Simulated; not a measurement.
# C₁₀H₇Cl: one molecule under many settings

How do the results and run time of C₁₀H₇Cl respond when the settings are drawn wide?

The runs use an electronic-structure code, Gaussian basis; the settings change from run to run.

## 1. The geometry

The structure was relaxed beforehand with PBE0-D4 in a triple-zeta def2 set.

18 atoms, charge 0, spin multiplicity 1.

Atoms are counted from 1 here; the program's logs count them from 0.

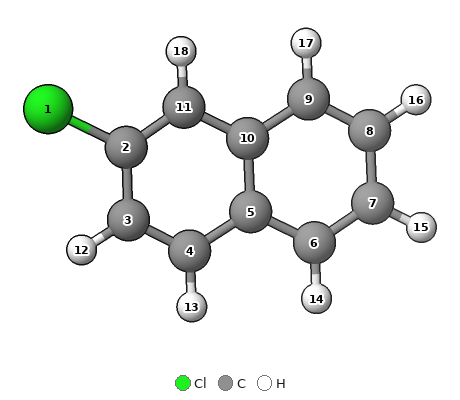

The structure; chlorine green, carbon grey, hydrogen white; atoms are numbered from 1 in the order of the file.

## 2. BHLYP/def2-mTZVPP

Options: charge +1, multiplicity 2, D3(BJ) dispersion.

in.yaml

```yaml
crystal:
  periodic: [false, false, false]
  atoms:
    - {symbol: Cl, position_ang: [2.903405, -2.976797, -0.266129]}
    - {symbol: C, position_ang: [1.830429, -1.623108, -0.304186]}
    - {symbol: C, position_ang: [2.165736, -0.523254, -1.115425]}
    - {symbol: C, position_ang: [1.330388, 0.556194, -1.158856]}
    - {symbol: C, position_ang: [0.137314, 0.588424, -0.404984]}
    - {symbol: C, position_ang: [-0.740942, 1.692223, -0.433798]}
    - {symbol: C, position_ang: [-1.889086, 1.691372, 0.308953]}
    - {symbol: C, position_ang: [-2.210481, 0.583156, 1.115715]}
    - {symbol: C, position_ang: [-1.379623, -0.501642, 1.164889]}
    - {symbol: C, position_ang: [-0.187200, -0.530000, 0.409303]}
    - {symbol: C, position_ang: [0.687369, -1.636783, 0.442144]}
    - {symbol: H, position_ang: [3.080791, -0.548850, -1.693125]}
    - {symbol: H, position_ang: [1.580711, 1.408497, -1.781358]}
    - {symbol: H, position_ang: [-0.488819, 2.543667, -1.057020]}
    - {symbol: H, position_ang: [-2.556649, 2.544620, 0.279375]}
    - {symbol: H, position_ang: [-3.123178, 0.593323, 1.700294]}
    - {symbol: H, position_ang: [-1.625669, -1.356253, 1.785902]}
    - {symbol: H, position_ang: [0.448003, -2.493790, 1.060106]}
basis:
  gaussian: {orbitals: def2-mTZVPP}
total_charge: 1
magnetization: {spin_polarized: true, initial_magnetization: 1}
hamiltonian: {xc: {name: BHLYP}, dispersion: d3bj}
output: {forces: true}
```

Started as:

```bash
$ dft run in.yaml --threads 4 --pin off --events-out ev --progress --plain --max-ram 66560MiB --backend cpu
```

Output, shortened:

```text
Functional definition: BHLYP
  name "BHLYP"
  cite "Becke, J. Chem. Phys. 98, 1372 (1993) doi:10.1063/1.464304"
  cite "Becke, Phys. Rev. A 38, 3098 (1988) doi:10.1103/PhysRevA.38.3098"
  cite "Lee, Yang & Parr, Phys. Rev. B 37, 785 (1988) doi:10.1103/PhysRevB.37.785"
[...]
2330 factors; integrals over basis functions are off by at most 1.0e-3 eV
[...]
mean field -22995.85039480 eV, -845.0819148615 hartree, gradient 2.5e-5 eV, S^2 0.783350; 2 other end points of the search recorded, 0 dependent functions left out
[...]
reference -22995.85061372 eV, -845.0819229067 hartree; 42, 41 occupied and 210, 211 virtual orbitals, 2330 factors
Total energy: -22996.70969440 eV, -845.1134935394 hartree
Atom 0 at     2.903405    -2.976797    -0.266129 Å, force    -0.438120     0.413332     0.059800 eV/Å
Atom 1 at     1.830429    -1.623108    -0.304186 Å, force     1.868847     0.344765    -1.394473 eV/Å
Atom 2 at     2.165736    -0.523254    -1.115425 Å, force     0.337058    -0.993562     0.319146 eV/Å
Atom 3 at     1.330388     0.556194    -1.158856 Å, force    -0.282488     0.581085    -0.131475 eV/Å
Atom 4 at     0.137314     0.588424    -0.404984 Å, force    -0.459343     0.163077     0.208743 eV/Å
Atom 5 at    -0.740942     1.692223    -0.433798 Å, force     1.566244    -0.385372    -0.804343 eV/Å
Atom 6 at    -1.889086     1.691372     0.308953 Å, force    -1.356874    -0.659581     1.233694 eV/Å
Atom 7 at    -2.210481     0.583156     1.115715 Å, force    -0.575410     1.385402    -0.376734 eV/Å
Atom 8 at    -1.379623    -0.501642     1.164889 Å, force     0.480465    -0.799671     0.121633 eV/Å
Atom 9 at    -0.187200    -0.530000     0.409303 Å, force     0.439629    -0.134338    -0.211451 eV/Å
Atom 10 at     0.687369    -1.636783     0.442144 Å, force    -1.755269     0.347615     0.946853 eV/Å
Atom 11 at     3.080791    -0.548850    -1.693125 Å, force    -0.276861     0.002457     0.177615 eV/Å
Atom 12 at     1.580711     1.408497    -1.781358 Å, force    -0.044157    -0.258567     0.168319 eV/Å
Atom 13 at    -0.488819     2.543667    -1.057020 Å, force    -0.100489    -0.232195     0.190538 eV/Å
Atom 14 at    -2.556649     2.544620     0.279375 Å, force     0.190798    -0.270502     0.022816 eV/Å
Atom 15 at    -3.123178     0.593323     1.700294 Å, force     0.288994     0.017724    -0.196424 eV/Å
Atom 16 at    -1.625669    -1.356253     1.785902 Å, force     0.033484     0.265566    -0.165266 eV/Å
Atom 17 at     0.448003    -2.493790     1.060106 Å, force     0.083492     0.212765    -0.168992 eV/Å
Dipole moment:    -0.617046     0.631015     0.057850 e Å
```

Wall time 34 s (4 threads of AMD EPYC 7R13, shared host); peak memory 1.3 GiB.

Largest force 2.357 eV/Å, ⟨S²⟩ 0.783.

## 3. B2GP-PLYP/def2-SVPD

Options: high accuracy, the search for lower states set to light.

in.yaml, as its differences from that of step 2:

```diff
@@ -22,6 +22,5 @@
 basis:
-  gaussian: {orbitals: def2-mTZVPP}
-total_charge: 1
-magnetization: {spin_polarized: true, initial_magnetization: 1}
-hamiltonian: {xc: {name: BHLYP}, dispersion: d3bj}
-output: {forces: true}
+  gaussian: {orbitals: def2-SVPD}
+hamiltonian: {xc: {name: B2GP-PLYP}}
+accuracy: high
+scf: {lower_state_search: light}
```

Started as:

```bash
$ dft run in.yaml --threads 4 --pin off --events-out ev --progress --plain --max-ram 66560MiB --backend cuda --devices 0, --max-vram 37GiB
```

Output, shortened:

```text
Functional definition: B2GP-PLYP
  name "B2GP-PLYP"
  cite "Karton, Tarnopolsky, Lamère, Schatz & Martin, J. Phys. Chem. A 112, 12868 (2008) doi:10.1021/jp801805p"
  cite "Becke, Phys. Rev. A 38, 3098 (1988) doi:10.1103/PhysRevA.38.3098"
  cite "Lee, Yang & Parr, Phys. Rev. B 37, 785 (1988) doi:10.1103/PhysRevB.37.785"
[...]
5673 factors; integrals over basis functions are off by at most 1.3e-8 eV
[...]
mean field -22960.17488559 eV, -843.7708640798 hartree, gradient 6.1e-8 eV, S^2 0.000000; 0 other end points of the search recorded, 0 dependent functions left out
15 core orbitals not correlated: weight in the atoms' cores, before any rotation towards them, 1.000 or more for the frozen orbitals, at most 0.000 for the correlated occupied ones
reference -22960.17491263 eV, -843.7708650737 hartree; 27, 27 occupied and 241, 241 virtual orbitals, 5673 factors
second order -47.15320263 eV of doubles, -0.00000000 eV of singles
Total energy: -22977.15006558 eV, -844.3946904383 hartree
```

Wall time 13 s (1 × H100 (card shared with other runs) with 4 threads of AMD EPYC 7R13, shared host); peak host memory 2.9 GiB.

## 4. B97M-V/def2-SVP

Options: the search for lower states set to full.

in.yaml, as its differences from that of step 3:

```diff
@@ -22,5 +22,5 @@
 basis:
-  gaussian: {orbitals: def2-SVPD}
-hamiltonian: {xc: {name: B2GP-PLYP}}
-accuracy: high
-scf: {lower_state_search: light}
+  gaussian: {orbitals: def2-SVP}
+hamiltonian: {xc: {name: B97M-V}}
+scf: {lower_state_search: full}
+output: {forces: true}
```

Started as:

```bash
$ dft run in.yaml --threads 4 --pin off --events-out ev --progress --plain --max-ram 66560MiB --backend cpu
```

Output, shortened:

```text
Functional definition: B97M-V
  name "B97M-V"
  cite "Mardirossian & Head-Gordon, J. Chem. Phys. 142, 074111 (2015) doi:10.1063/1.4907719"
  cite "Becke, J. Chem. Phys. 107, 8554 (1997) doi:10.1063/1.475007"
  cite "Vydrov & Van Voorhis, J. Chem. Phys. 133, 244103 (2010) doi:10.1063/1.3521275"
  # Of w^i u^j: cxij and so on, Table III.
[...]
  gx(w, u) = cx00 + cx01*u + cx02*u^2 + (cx10 + cx11*u)*w
  gss(w, u) = css00 + css02*u^2 + css10*w + (css32*w^3 + css42*w^4)*u^2
  gos(w, u) = cos00 + cos01*u + cos03*u^3 + cos10*w + cos32*w^3*u^2
[...]
      + integral(e_c_pw_mod_opposite_spin*gos(b97_w_opposite, b97_u_opposite)) + vv10(b, c)
2181 factors; their error is unknown
[...]
mean field -22992.83656225 eV, -844.9711585583 hartree, gradient 4.3e-5 eV, S^2 0.000000; 0 other end points of the search recorded, 0 dependent functions left out
[...]
Atom 8 at    -1.379623    -0.501642     1.164889 Å, force     0.079346    -0.156947     0.033495 eV/Å
Atom 9 at    -0.187200    -0.530000     0.409303 Å, force    -0.042997    -0.177783     0.124133 eV/Å
Atom 10 at     0.687369    -1.636783     0.442144 Å, force    -0.212782    -0.027594     0.152442 eV/Å
Atom 11 at     3.080791    -0.548850    -1.693125 Å, force     0.137300    -0.018409    -0.078839 eV/Å
Atom 12 at     1.580711     1.408497    -1.781358 Å, force     0.027548     0.134628    -0.090557 eV/Å
Atom 13 at    -0.488819     2.543667    -1.057020 Å, force     0.049602     0.122168    -0.098027 eV/Å
Atom 14 at    -2.556649     2.544620     0.279375 Å, force    -0.104830     0.127756    -0.001321 eV/Å
Atom 15 at    -3.123178     0.593323     1.700294 Å, force    -0.139801     0.005970     0.087165 eV/Å
Atom 16 at    -1.625669    -1.356253     1.785902 Å, force    -0.025652    -0.135255     0.089620 eV/Å
Atom 17 at     0.448003    -2.493790     1.060106 Å, force    -0.036363    -0.123249     0.090121 eV/Å
Dipole moment:    -0.219807     0.270347    -0.004013 e Å
```

Run time: 16 s. Hardware: 4 threads of AMD EPYC 7R13, shared host.

Largest force 0.289 eV/Å, dipole 1.67 D.

## 5. BHLYP/aug-pcseg-2

in.yaml, as its differences from that of step 4:

```diff
@@ -22,5 +22,3 @@
 basis:
-  gaussian: {orbitals: def2-SVP}
-hamiltonian: {xc: {name: B97M-V}}
-scf: {lower_state_search: full}
-output: {forces: true}
+  gaussian: {orbitals: aug-pcseg-2}
+hamiltonian: {xc: {name: BHLYP}}
```

Started as:

```bash
$ dft run in.yaml --threads 4 --pin off --events-out ev --progress --plain --max-ram 66560MiB --backend cuda --devices 0, --max-vram 37GiB
```

Output:

```text
Functional definition: BHLYP
  name "BHLYP"
  cite "Becke, J. Chem. Phys. 98, 1372 (1993) doi:10.1063/1.464304"
  cite "Becke, Phys. Rev. A 38, 3098 (1988) doi:10.1103/PhysRevA.38.3098"
  cite "Lee, Yang & Parr, Phys. Rev. B 37, 785 (1988) doi:10.1103/PhysRevB.37.785"
  parameter a = 0.5
  exchange = (1 - a)*b88_x + a*exact_x
  correlation = lyp_c
3189 factors; their error is unknown
mean field evaluation 1: about -22991.8715 eV, gradient 7.0e1 eV
mean field evaluation 2: about -22992.8683 eV, gradient 6.7e1 eV
mean field evaluation 4: about -23004.3419 eV, gradient 5.8e0 eV
mean field evaluation 8: about -23004.4218 eV, gradient 6.9e-2 eV
mean field evaluation 16: about -23004.6244 eV, gradient 1.2e-3 eV
mean field -23004.62436533 eV, -845.4043523313 hartree, gradient 3.7e-5 eV, S^2 0.000000; 0 other end points of the search recorded, 10 dependent functions left out
reference -23004.62464183 eV, -845.4043624925 hartree; 42, 42 occupied and 619, 619 virtual orbitals, 3189 factors
Total energy: -23004.62464183 eV, -845.4043624925 hartree
```

Wall time 7 s (1 × H100 (card shared with other runs) with 4 threads of AMD EPYC 7R13, shared host); peak host memory 1.2 GiB.

## 6. r2SCAN/x2c-TZVPPall

Options: unrestricted orbitals, atoms shaken by 0.03 Å.

in.yaml

```yaml
crystal:
  periodic: [false, false, false]
  atoms:
    - {symbol: Cl, position_ang: [2.903745, -2.963944, -0.280306]}
    - {symbol: C, position_ang: [1.816528, -1.603160, -0.306748]}
    - {symbol: C, position_ang: [2.170805, -0.531223, -1.139585]}
    - {symbol: C, position_ang: [1.335237, 0.581324, -1.133241]}
    - {symbol: C, position_ang: [0.217143, 0.526957, -0.394219]}
    - {symbol: C, position_ang: [-0.745350, 1.708215, -0.409513]}
    - {symbol: C, position_ang: [-1.889423, 1.666728, 0.334801]}
    - {symbol: C, position_ang: [-2.210331, 0.574949, 1.093616]}
    - {symbol: C, position_ang: [-1.362530, -0.534355, 1.156973]}
    - {symbol: C, position_ang: [-0.181505, -0.537579, 0.414915]}
    - {symbol: C, position_ang: [0.667122, -1.689052, 0.428776]}
    - {symbol: H, position_ang: [3.034455, -0.532038, -1.725944]}
    - {symbol: H, position_ang: [1.564722, 1.397953, -1.755498]}
    - {symbol: H, position_ang: [-0.504588, 2.522501, -1.072280]}
    - {symbol: H, position_ang: [-2.476661, 2.506411, 0.310623]}
    - {symbol: H, position_ang: [-3.116419, 0.599835, 1.694890]}
    - {symbol: H, position_ang: [-1.635280, -1.407926, 1.786725]}
    - {symbol: H, position_ang: [0.434237, -2.491750, 1.075778]}
basis:
  gaussian: {orbitals: x2c-TZVPPall}
magnetization: {spin_polarized: true, initial_magnetization: 0}
hamiltonian: {xc: {name: r2SCAN}}
output: {forces: true}
```

Same command.

Output, shortened:

```text
Functional definition: r2SCAN
  name "r2SCAN"
  cite "Furness, Kaplan, Ning, Perdew & Sun, J. Phys. Chem. Lett. 11, 8208 (2020) doi:10.1021/acs.jpclett.0c02405"
  cite "Furness, Kaplan, Ning, Perdew & Sun, J. Phys. Chem. Lett. 11, 9248 (2020) doi:10.1021/acs.jpclett.0c03077"
  parent r2scan
[...]
2510 factors; their error is unknown
[...]
mean field -23046.31423548 eV, -846.9364268010 hartree, gradient 3.6e-5 eV, S^2 0.000000; 1 other end points of the search recorded, 0 dependent functions left out
[...]
reference -23046.31425180 eV, -846.9364274009 hartree; 42, 42 occupied and 408, 408 virtual orbitals, 2510 factors
Total energy: -23046.31425180 eV, -846.9364274009 hartree
Relativity: scalar
Atom 0 at     2.903745    -2.963944    -0.280306 Å, force     0.209239    -0.221716     0.006763 eV/Å
[...]
Atom 8 at    -1.362530    -0.534355     1.156973 Å, force    -1.643274     0.677922     0.573377 eV/Å
Atom 9 at    -0.181505    -0.537579     0.414915 Å, force     1.052224    -2.106740     0.109557 eV/Å
Atom 10 at     0.667122    -1.689052     0.428776 Å, force     0.006829     1.960643    -0.333294 eV/Å
Atom 11 at     3.034455    -0.532038    -1.725944 Å, force     1.276702    -0.265844    -0.690889 eV/Å
Atom 12 at     1.564722     1.397953    -1.755498 Å, force     0.160620     1.029660    -0.583885 eV/Å
Atom 13 at    -0.504588     2.522501    -1.072280 Å, force     0.038506     0.308471     0.021878 eV/Å
Atom 14 at    -2.476661     2.506411     0.310623 Å, force    -1.691107     1.831668     0.038702 eV/Å
Atom 15 at    -3.116419     0.599835     1.694890 Å, force     0.067100    -0.132364    -0.085254 eV/Å
Atom 16 at    -1.635280    -1.407926     1.786725 Å, force     0.293209     0.666794    -0.544840 eV/Å
Atom 17 at     0.434237    -2.491750     1.075778 Å, force    -0.050330    -0.883146     0.367079 eV/Å
Dipole moment:    -0.254354     0.326174    -0.012512 e Å
```

Wall time 13 s (1 × H100 (card shared with other runs) with 4 threads of AMD EPYC 7R13, shared host); peak host memory 1.2 GiB.

Largest force 6.505 eV/Å, dipole 1.99 D, ⟨S²⟩ 0.000.

## 7. wB97X/def2-mTZVP

in.yaml

```yaml
crystal:
  periodic: [false, false, false]
  atoms:
    - {symbol: Cl, position_ang: [2.903405, -2.976797, -0.266129]}
    - {symbol: C, position_ang: [1.830429, -1.623108, -0.304186]}
    - {symbol: C, position_ang: [2.165736, -0.523254, -1.115425]}
    - {symbol: C, position_ang: [1.330388, 0.556194, -1.158856]}
    - {symbol: C, position_ang: [0.137314, 0.588424, -0.404984]}
    - {symbol: C, position_ang: [-0.740942, 1.692223, -0.433798]}
    - {symbol: C, position_ang: [-1.889086, 1.691372, 0.308953]}
    - {symbol: C, position_ang: [-2.210481, 0.583156, 1.115715]}
    - {symbol: C, position_ang: [-1.379623, -0.501642, 1.164889]}
    - {symbol: C, position_ang: [-0.187200, -0.530000, 0.409303]}
    - {symbol: C, position_ang: [0.687369, -1.636783, 0.442144]}
    - {symbol: H, position_ang: [3.080791, -0.548850, -1.693125]}
    - {symbol: H, position_ang: [1.580711, 1.408497, -1.781358]}
    - {symbol: H, position_ang: [-0.488819, 2.543667, -1.057020]}
    - {symbol: H, position_ang: [-2.556649, 2.544620, 0.279375]}
    - {symbol: H, position_ang: [-3.123178, 0.593323, 1.700294]}
    - {symbol: H, position_ang: [-1.625669, -1.356253, 1.785902]}
    - {symbol: H, position_ang: [0.448003, -2.493790, 1.060106]}
basis:
  gaussian: {orbitals: def2-mTZVP}
hamiltonian: {xc: {name: wB97X}}
output: {forces: true}
```

Started as:

```bash
$ dft run in.yaml --threads 4 --pin off --events-out ev --progress --plain --max-ram 66560MiB --backend cpu
```

Output:

```text
Functional definition: wB97X
  name "wB97X"
  cite "Chai & Head-Gordon, J. Chem. Phys. 128, 084106 (2008) doi:10.1063/1.2834918"
  cite "Becke, J. Chem. Phys. 107, 8554 (1997) doi:10.1063/1.475007"
  parameter omega = 0.3/bohr
  parameter cx = 0.157706
  parameter cx1 = 0.726479
  parameter cx2 = 1.04760
  parameter cx3 = -5.70635
  parameter cx4 = 13.2794
  parameter css1 = -4.33879
  parameter css2 = 18.2308
  parameter css3 = -31.7430
  parameter css4 = 17.2901
  parameter cos1 = 2.37031
  parameter cos2 = -11.3995
  parameter cos3 = 6.58405
  parameter cos4 = -3.78132
  # The coefficients of nought are those of the uniform gas.
  exchange = spin_sum(e_x_unif_sr(omega)*poly(b97_u_x, 1 - cx, cx1, cx2, cx3, cx4)) + cx*exact_x_sr(omega)
      + exact_x_lr(omega)
  correlation = spin_sum(e_c_pw_same_spin*poly(b97_u_same, 1, css1, css2, css3, css4))
      + integral(e_c_pw_opposite_spin*poly(b97_u_opposite, 1, cos1, cos2, cos3, cos4))
2189 factors; integrals over basis functions are off by at most 1.2e-3 eV
538 factors; integrals over basis functions are off by at most 3.6e-6 eV
mean field evaluation 1: about -23000.2334 eV, gradient 5.1e1 eV
mean field evaluation 2: about -23003.9272 eV, gradient 3.4e1 eV
mean field evaluation 4: about -23006.6287 eV, gradient 3.0e0 eV
mean field evaluation 8: about -23006.9404 eV, gradient 2.6e-1 eV
mean field evaluation 16: about -23006.9407 eV, gradient 9.2e-4 eV
mean field -23006.94073444 eV, -845.4894773261 hartree, gradient 6.1e-5 eV, S^2 0.000000; 0 other end points of the search recorded, 0 dependent functions left out
the calculation of the forces begins
reference -23006.94069376 eV, -845.4894758312 hartree; 42, 42 occupied and 191, 191 virtual orbitals, 2189 factors
Total energy: -23006.94069376 eV, -845.4894758312 hartree
Atom 0 at     2.903405    -2.976797    -0.266129 Å, force     0.361823    -0.456717     0.012947 eV/Å
Atom 1 at     1.830429    -1.623108    -0.304186 Å, force    -0.472473     0.292075     0.147560 eV/Å
Atom 2 at     2.165736    -0.523254    -1.115425 Å, force    -0.053131     0.196141    -0.071665 eV/Å
Atom 3 at     1.330388     0.556194    -1.158856 Å, force     0.234997    -0.092071    -0.102156 eV/Å
Atom 4 at     0.137314     0.588424    -0.404984 Å, force    -0.068680    -0.261420     0.185580 eV/Å
Atom 5 at    -0.740942     1.692223    -0.433798 Å, force    -0.223432     0.144959     0.066078 eV/Å
Atom 6 at    -1.889086     1.691372     0.308953 Å, force     0.126547     0.120973    -0.147272 eV/Å
Atom 7 at    -2.210481     0.583156     1.115715 Å, force     0.020162    -0.204924     0.097812 eV/Å
Atom 8 at    -1.379623    -0.501642     1.164889 Å, force    -0.222051     0.107139     0.085631 eV/Å
Atom 9 at    -0.187200    -0.530000     0.409303 Å, force     0.051626     0.263568    -0.175627 eV/Å
Atom 10 at     0.687369    -1.636783     0.442144 Å, force     0.253027    -0.117339    -0.100158 eV/Å
Atom 11 at     3.080791    -0.548850    -1.693125 Å, force     0.003259     0.006971    -0.005907 eV/Å
Atom 12 at     1.580711     1.408497    -1.781358 Å, force     0.009436     0.001451    -0.006866 eV/Å
Atom 13 at    -0.488819     2.543667    -1.057020 Å, force    -0.008921     0.013858    -0.001650 eV/Å
Atom 14 at    -2.556649     2.544620     0.279375 Å, force    -0.000616     0.001960    -0.000703 eV/Å
Atom 15 at    -3.123178     0.593323     1.700294 Å, force    -0.000804    -0.000394     0.000737 eV/Å
Atom 16 at    -1.625669    -1.356253     1.785902 Å, force    -0.013235    -0.001864     0.009492 eV/Å
Atom 17 at     0.448003    -2.493790     1.060106 Å, force     0.002465    -0.014365     0.006166 eV/Å
Dipole moment:    -0.268384     0.321677    -0.000352 e Å
```

Run time: 17 s. Hardware: 4 threads of AMD EPYC 7R13, shared host; peak memory 1.2 GiB.

Largest force 0.583 eV/Å, dipole 2.01 D.

## 8. r2SCAN50/aug-cc-pVTZ

Set apart from the defaults: D4 dispersion, the search for lower states set to off.

in.yaml, as its differences from that of step 7:

```diff
@@ -22,4 +22,5 @@
 basis:
-  gaussian: {orbitals: def2-mTZVP}
-hamiltonian: {xc: {name: wB97X}}
+  gaussian: {orbitals: aug-cc-pVTZ}
+hamiltonian: {xc: {name: r2SCAN50}, dispersion: d4}
+scf: {lower_state_search: off}
 output: {forces: true}
```

Started as:

```bash
$ dft run in.yaml --threads 4 --pin off --events-out ev --progress --plain --max-ram 66560MiB --backend cuda --devices 0, --max-vram 37GiB
```

Output, shortened:

```text
Functional definition: r2SCAN50
  name "r2SCAN50"
  cite "Bursch, Neugebauer, Ehlert & Grimme, J. Chem. Phys. 156, 134105 (2022) doi:10.1063/5.0086040"
  cite "Furness, Kaplan, Ning, Perdew & Sun, J. Phys. Chem. Lett. 11, 8208 (2020) doi:10.1021/acs.jpclett.0c02405"
  cite "Furness, Kaplan, Ning, Perdew & Sun, J. Phys. Chem. Lett. 11, 9248 (2020) doi:10.1021/acs.jpclett.0c03077"
  parent r2scan
[...]
3118 factors; their error is unknown
[...]
mean field -23001.90228283 eV, -845.3043176448 hartree, gradient 6.5e-6 eV, S^2 0.000000; 0 other end points of the search recorded, 0 dependent functions left out
[...]
reference -23001.90230232 eV, -845.3043183608 hartree; 42, 42 occupied and 629, 629 virtual orbitals, 3118 factors
Total energy: -23002.12874040 eV, -845.3126398070 hartree
Atom 0 at     2.903405    -2.976797    -0.266129 Å, force    -0.138371     0.173240    -0.004200 eV/Å
[...]
Atom 10 at     0.687369    -1.636783     0.442144 Å, force     0.229635    -0.001409    -0.147706 eV/Å
Atom 11 at     3.080791    -0.548850    -1.693125 Å, force    -0.306819     0.009834     0.192994 eV/Å
Atom 12 at     1.580711     1.408497    -1.781358 Å, force    -0.077960    -0.286621     0.205340 eV/Å
Atom 13 at    -0.488819     2.543667    -1.057020 Å, force    -0.089559    -0.280061     0.209350 eV/Å
Atom 14 at    -2.556649     2.544620     0.279375 Å, force     0.227882    -0.284732     0.006523 eV/Å
Atom 15 at    -3.123178     0.593323     1.700294 Å, force     0.308237    -0.008176    -0.194860 eV/Å
Atom 16 at    -1.625669    -1.356253     1.785902 Å, force     0.075986     0.287721    -0.204716 eV/Å
Atom 17 at     0.448003    -2.493790     1.060106 Å, force     0.087511     0.278747    -0.207245 eV/Å
Dipole moment:    -0.262133     0.313468     0.000044 e Å
Checks for a lower state left out: stability, starts, cluster_reference, orbital_swaps, neighbouring_geometries, increment
```

Wall time 14 s (1 × H100 (card shared with other runs) with 4 threads of AMD EPYC 7R13, shared host); peak host memory 1.4 GiB.

Largest force 0.442 eV/Å, dipole 1.96 D.

(Part 1 of 2 ends here.)
